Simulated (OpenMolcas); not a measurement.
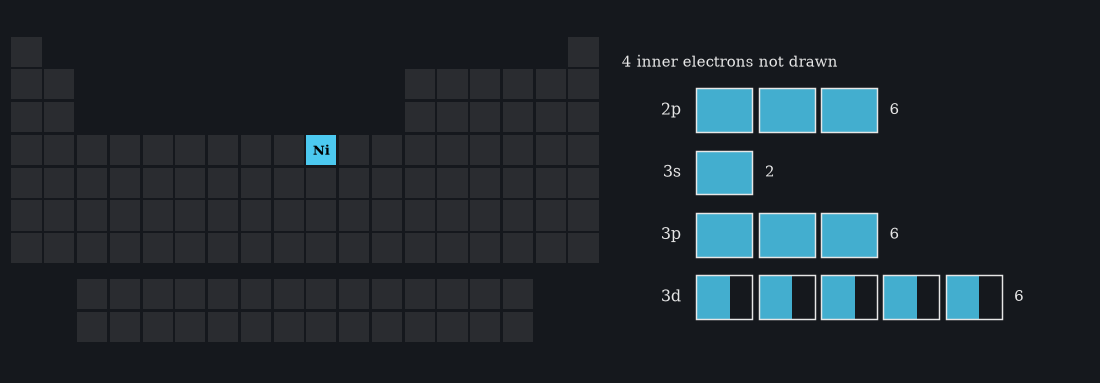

Left, the place of nickel in the periodic table; right, the outer shells of the leading configuration of the lowest level: a box for each of the 2l + 1 orbitals, shaded by the share of the shell that is filled, with the electron count at the right.

## Multiconfigurational calculation for Ni⁴⁺ (part 1 of 2)

System: Ni⁴⁺, among 3 point charges of −3 e at 2.06 Å, trigonal planar (D3h), whose field is part of the energies.
Method: state-averaged CASSCF, active space 6 electrons in the shell 3d, basis ANO-RCC-VDZP, DKH2 scalar Hamiltonian, spin-orbit coupling by RASSI with atomic mean-field integrals (OpenMolcas).

**The input**
```
&GATEWAY
Coord
1

Ni 0.0 0.0 0.0
Basis=ANO-RCC-VDZP
Group=NoSym
NoMove
AngMom=0.0 0.0 0.0
AMFI
XField
3 Angstrom 0
2.060000 0.000000 0.000000 -3.000000
-1.030000 1.784012 0.000000 -3.000000
-1.030000 -1.784012 0.000000 -3.000000
&SEWARD
&RASSCF
FileOrb=start.orb
Symmetry=1
Spin=5
nActEl=6 0 0
Inactive=9
Ras2=5
CIRoot=5 5 1
SDav=5
CIMx=300
Iter=120 100
PrWF=0.3
OrbListing=Nothing
MaxOrb=0
>>> COPY $Project.JobIph JOB001
&RASSCF
FileOrb=start.orb
Symmetry=1
Spin=3
nActEl=6 0 0
Inactive=9
Ras2=5
CIRoot=45 45 1
SDav=45
CIMx=300
Iter=120 100
PrWF=0.3
OrbListing=Nothing
MaxOrb=0
>>> COPY $Project.JobIph JOB002
&RASSCF
FileOrb=start.orb
Symmetry=1
Spin=1
nActEl=6 0 0
Inactive=9
Ras2=5
CIRoot=50 50 1
SDav=50
CIMx=300
Iter=120 100
PrWF=0.3
OrbListing=Nothing
MaxOrb=0
>>> COPY $Project.JobIph JOB003
&RASSI
NrOfJobIphs=3 5 45 50
1 2 3 4 5
1 2 3 4 5 6 7 8 9 10 11 12 13 14 15 16 17 18 19 20 21 22 23 24 25 26 27
28 29 30 31 32 33 34 35 36 37 38 39 40 41 42 43 44 45
1 2 3 4 5 6 7 8 9 10 11 12 13 14 15 16 17 18 19 20 21 22 23 24 25 26 27
28 29 30 31 32 33 34 35 36 37 38 39 40 41 42 43 44 45 46 47 48 49 50
IphNames
JOB001
JOB002
JOB003
EJob
SpinOrbit
DIPRint=1.0
SOCoupling=1000.0
Subsets=2
Property=9
'ANGMOM' 1 'ANGMOM' 2 'ANGMOM' 3 'MLTPL  1' 1 'MLTPL  1' 2 'MLTPL  1' 3
'AMFI' 1 'AMFI' 2 'AMFI' 3
SOProperty=3
'ANGMOM' 1 'ANGMOM' 2 'ANGMOM' 3
```

The file start.orb holds starting orbitals from an earlier step. A driver script formed the levels outside the program, from RASSI's spin-orbit matrix and the active-space energies, averaged over the components of each term or state.

Hardware: 1 CPU thread, shared host.

Run as:
```bash
OMP_NUM_THREADS=1 MOLCAS_MEM=1689 MOLCAS_PROJECT=a pymolcas a.inp > a.log  # once for each step of the input, in one work folder
```

**The program's output (extracts)**
```
--- SEWARD ---
Basis set label: NI.ANO-RCC...5S4P2D1F.

      Electronic valence basis set:
      ------------------
      Associated Effective Charge  28.000000 au
      Associated Actual Charge     28.000000 au
      Nuclear Model: Point charge

      Shell  nPrim  nBasis  Cartesian Spherical Contaminant
         s      21       5        X
         p      15       4        X
         d      10       2                 X
         f       6       1                 X
                  Relativistic Douglas-Kroll-Hess integrals:
                    - DKH order of Hamiltonian: 2
                    - DKH order of Properties : 0
                  Atomic mean-field integrals
--- RASSCF ---
Wave function specifications:
      -----------------------------

      Number of closed shell electrons          18
      Number of electrons in active shells       6
      Max number of holes in RAS1 space          0
      Max nr of electrons in RAS3 space          0
      Number of inactive orbitals                9
      Number of active orbitals                  5
      Number of secondary orbitals              20
      Spin quantum number                      2.0
      State symmetry                             1
Orbital specifications:
      -----------------------

      Symmetry species                           1
                                                 a
      Frozen orbitals                            0
      Inactive orbitals                          9
      Active orbitals                            5
      RAS1 orbitals                              0
      RAS2 orbitals                              5
      RAS3 orbitals                              0
      Secondary orbitals                        20
      Deleted orbitals                           0
      Number of basis functions                 34
      Number of CSFs                             5
      Number of root(s) required                 5
      Iter CI   SX   CI       RASSCF       Energy    max ROT     max BLB   max BLB  Level Ln srch  Step   QN
          iter iter root      energy       change     param      element    value   shift minimum  type update
 Nr of preliminary CI iterations:   1
      Total energies have been shifted. Add                -1000.00 au
        1   1    7    0  -523.35550261    0.00E+00  -2.12E-01*  10  23 1  8.92E-01*  0.00   0.00    SX    NO
        2   1    7    0  -524.20681011   -8.51E-01* -4.20E-02    9  22 1  4.15E-01*  0.00   0.00    SX    NO
        3   1    7    0  -524.24332038   -3.65E-02*  3.35E-02    8  21 1 -1.02E-01*  0.00   0.00    SX    NO
        4   1    7    0  -524.25087413   -7.55E-03* -1.85E-02    9  22 1  7.65E-02*  0.00   0.00    SX    NO
        5   1    7    0  -524.25322125   -2.35E-03* -6.86E-03    8  21 1 -4.29E-02*  0.00   0.62    QN   YES
        6   1    5    0  -524.25457588   -1.35E-03* -3.33E-04    8  21 1 -1.30E-03*  0.00   1.04    QN   YES
        7   1    4    0  -524.25457810   -2.22E-06*  4.60E-06    9  22 1  6.39E-05   0.00   1.00    QN   YES
        8   1    3    0  -524.25457810   -1.51E-09   1.06E-06    9  22 1  7.96E-06   0.00   1.15    QN   YES
      Convergence after  8 iterations
        9   1    3    0  -524.25457810   -3.05E-11   1.06E-06    7  14 1  2.68E-07   0.00   1.15    QN   YES
      Natural orbitals and occupation numbers for root  1
      sym 1:   1.000000   1.000000   2.000000   1.000000   1.000000
      Natural orbitals and occupation numbers for root  2
      sym 1:   1.000000   1.000000   1.000000   2.000000   1.000000
      Natural orbitals and occupation numbers for root  3
      sym 1:   1.000000   2.000000   1.000000   1.000000   1.000000
::    RASSCF root number  1 Total energy:  -1524.27466663
::    RASSCF root number  2 Total energy:  -1524.26622260
::    RASSCF root number  3 Total energy:  -1524.26622260
::    RASSCF root number  4 Total energy:  -1524.23288935
::    RASSCF root number  5 Total energy:  -1524.23288935
--- RASSCF ---
Wave function specifications:
      -----------------------------

      Number of closed shell electrons          18
      Number of electrons in active shells       6
      Max number of holes in RAS1 space          0
      Max nr of electrons in RAS3 space          0
      Number of inactive orbitals                9
      Number of active orbitals                  5
      Number of secondary orbitals              20
      Spin quantum number                      1.0
      State symmetry                             1
Orbital specifications:
      -----------------------

      Symmetry species                           1
                                                 a
      Frozen orbitals                            0
      Inactive orbitals                          9
      Active orbitals                            5
      RAS1 orbitals                              0
      RAS2 orbitals                              5
      RAS3 orbitals                              0
      Secondary orbitals                        20
      Deleted orbitals                           0
      Number of basis functions                 34
      Number of CSFs                            45
      Number of root(s) required                45
      Iter CI   SX   CI       RASSCF       Energy    max ROT     max BLB   max BLB  Level Ln srch  Step   QN
          iter iter root      energy       change     param      element    value   shift minimum  type update
 Nr of preliminary CI iterations:   1
      Total energies have been shifted. Add                -1000.00 au
        1   1    6    0  -524.05130716    0.00E+00  -8.78E-03   10  23 1 -2.42E-02*  0.00   0.00    SX    NO
        2   1    6    0  -524.05194463   -6.37E-04* -3.62E-03    8  20 1 -1.91E-02*  0.00   0.00    SX    NO
        3   1    6    0  -524.05206522   -1.21E-04* -2.39E-03    8  20 1  9.22E-03*  0.00   0.00    SX    NO
        4   1    6    0  -524.05210692   -4.17E-05* -1.42E-03    8  20 1 -5.86E-03*  0.00   0.00    SX    NO
        5   1    6    0  -524.05212217   -1.53E-05* -5.34E-04    8  20 1  3.50E-03*  0.00   0.62    QN   YES
        6   1    3    0  -524.05213089   -8.72E-06*  1.14E-06    8  20 1  4.98E-06   0.00   1.00    QN   YES
        7   1    2    0  -524.05213089   -3.02E-11   3.18E-08    7  22 1 -2.53E-07   0.00   1.01    QN   YES
      Convergence after  7 iterations
        8   1    2    0  -524.05213089   -1.14E-12   3.18E-08    7  22 1 -3.04E-08   0.00   1.01    QN   YES
      Natural orbitals and occupation numbers for root  1
      sym 1:   1.907304   1.000003   1.046348   0.999997   1.046348
      Natural orbitals and occupation numbers for root  2
      sym 1:   1.907304   0.999997   1.046348   1.000003   1.046348
      Natural orbitals and occupation numbers for root  3
      sym 1:   1.677409   1.204188   0.957108   1.204187   0.957108
::    RASSCF root number  1 Total energy:  -1524.13275232
::    RASSCF root number  2 Total energy:  -1524.13275232
::    RASSCF root number  3 Total energy:  -1524.13245544
::    RASSCF root number  4 Total energy:  -1524.13245415
::    RASSCF root number  5 Total energy:  -1524.13229137
::    RASSCF root number  6 Total energy:  -1524.13229137
::    RASSCF root number  7 Total energy:  -1524.12858139
::    RASSCF root number  8 Total energy:  -1524.12858139
::    RASSCF root number  9 Total energy:  -1524.12402247
::    RASSCF root number 10 Total energy:  -1524.12402247
::    RASSCF root number 11 Total energy:  -1524.12307298
::    RASSCF root number 12 Total energy:  -1524.11674970
::    RASSCF root number 13 Total energy:  -1524.11674970
::    RASSCF root number 14 Total energy:  -1524.11461684
::    RASSCF root number 15 Total energy:  -1524.11290867
::    RASSCF root number 16 Total energy:  -1524.11290867
::    RASSCF root number 17 Total energy:  -1524.10425543
::    RASSCF root number 18 Total energy:  -1524.10425543
::    RASSCF root number 19 Total energy:  -1524.10252474
::    RASSCF root number 20 Total energy:  -1524.10250359
::    RASSCF root number 21 Total energy:  -1524.09661518
::    RASSCF root number 22 Total energy:  -1524.09600518
::    RASSCF root number 23 Total energy:  -1524.08690556
::    RASSCF root number 24 Total energy:  -1524.08690556
::    RASSCF root number 25 Total energy:  -1524.08157222
::    RASSCF root number 26 Total energy:  -1524.08157221
::    RASSCF root number 27 Total energy:  -1524.07948577
::    RASSCF root number 28 Total energy:  -1524.07948064
::    RASSCF root number 29 Total energy:  -1524.07636309
::    RASSCF root number 30 Total energy:  -1524.07636309
--- RASSCF ---
Wave function specifications:
      -----------------------------

      Number of closed shell electrons          18
      Number of electrons in active shells       6
      Max number of holes in RAS1 space          0
      Max nr of electrons in RAS3 space          0
      Number of inactive orbitals                9
      Number of active orbitals                  5
      Number of secondary orbitals              20
      Spin quantum number                      0.0
      State symmetry                             1
Orbital specifications:
      -----------------------

      Symmetry species                           1
                                                 a
      Frozen orbitals                            0
      Inactive orbitals                          9
      Active orbitals                            5
      RAS1 orbitals                              0
      RAS2 orbitals                              5
      RAS3 orbitals                              0
      Secondary orbitals                        20
      Deleted orbitals                           0
      Number of basis functions                 34
      Number of CSFs                            50
      Number of root(s) required                50
      Iter CI   SX   CI       RASSCF       Energy    max ROT     max BLB   max BLB  Level Ln srch  Step   QN
          iter iter root      energy       change     param      element    value   shift minimum  type update
 Nr of preliminary CI iterations:   1
      Total energies have been shifted. Add                -1000.00 au
        1   1    6    0  -523.95131940    0.00E+00  -4.20E-03   13  26 1 -1.09E-02*  0.00   0.00    SX    NO
        2   1    6    0  -523.95147882   -1.59E-04*  1.77E-03    9  21 1 -9.61E-03*  0.00   0.00    SX    NO
        3   1    6    0  -523.95150898   -3.02E-05* -1.17E-03    9  21 1  4.63E-03*  0.00   0.00    SX    NO
        4   1    6    0  -523.95151950   -1.05E-05* -6.94E-04    9  21 1 -2.95E-03*  0.00   0.00    SX    NO
        5   1    5    0  -523.95152336   -3.86E-06* -2.62E-04    9  21 1  1.77E-03*  0.00   0.62    QN   YES
        6   1    3    0  -523.95152559   -2.22E-06*  3.72E-07   13  26 1 -1.35E-06   0.00   1.00    QN   YES
        7   1    2    0  -523.95152559   -9.09E-13  -1.68E-08    7  22 1 -1.78E-07   0.00   0.47    QN   YES
      Convergence after  7 iterations
        8   1    2    0  -523.95152559   -2.27E-13  -1.68E-08    8  20 1 -1.74E-08   0.00   0.47    QN   YES
      Natural orbitals and occupation numbers for root  1
      sym 1:   1.000000   1.000000   2.000000   1.000000   1.000000
      Natural orbitals and occupation numbers for root  2
      sym 1:   1.000000   1.000000   2.000000   1.000000   1.000000
      Natural orbitals and occupation numbers for root  3
      sym 1:   0.999400   1.500000   1.000001   1.500000   1.000600
::    RASSCF root number  1 Total energy:  -1524.07630683
::    RASSCF root number  2 Total energy:  -1524.07630682
::    RASSCF root number  3 Total energy:  -1524.06803349
::    RASSCF root number  4 Total energy:  -1524.06803349
::    RASSCF root number  5 Total energy:  -1524.06180495
::    RASSCF root number  6 Total energy:  -1524.06130513
::    RASSCF root number  7 Total energy:  -1524.06130513
::    RASSCF root number  8 Total energy:  -1524.06029053
::    RASSCF root number  9 Total energy:  -1524.06029052
::    RASSCF root number 10 Total energy:  -1524.05725605
::    RASSCF root number 11 Total energy:  -1524.05725605
::    RASSCF root number 12 Total energy:  -1524.05702125
::    RASSCF root number 13 Total energy:  -1524.05700620
::    RASSCF root number 14 Total energy:  -1524.04368026
::    RASSCF root number 15 Total energy:  -1524.04368026
::    RASSCF root number 16 Total energy:  -1524.04304086
::    RASSCF root number 17 Total energy:  -1524.04301579
::    RASSCF root number 18 Total energy:  -1524.04297949
::    RASSCF root number 19 Total energy:  -1524.04297949
::    RASSCF root number 20 Total energy:  -1524.04251507
::    RASSCF root number 21 Total energy:  -1524.03702024
::    RASSCF root number 22 Total energy:  -1524.03702024
::    RASSCF root number 23 Total energy:  -1524.02240828
::    RASSCF root number 24 Total energy:  -1524.01331481
::    RASSCF root number 25 Total energy:  -1524.01331481
::    RASSCF root number 26 Total energy:  -1523.99082872
::    RASSCF root number 27 Total energy:  -1523.99082872
::    RASSCF root number 28 Total energy:  -1523.98244042
::    RASSCF root number 29 Total energy:  -1523.98243154
::    RASSCF root number 30 Total energy:  -1523.97045017
```

(Continued in part 2.) Outcome of the run: converged.

Cost: the OpenMolcas run behind this needed 25 s on one thread (processor not recorded).
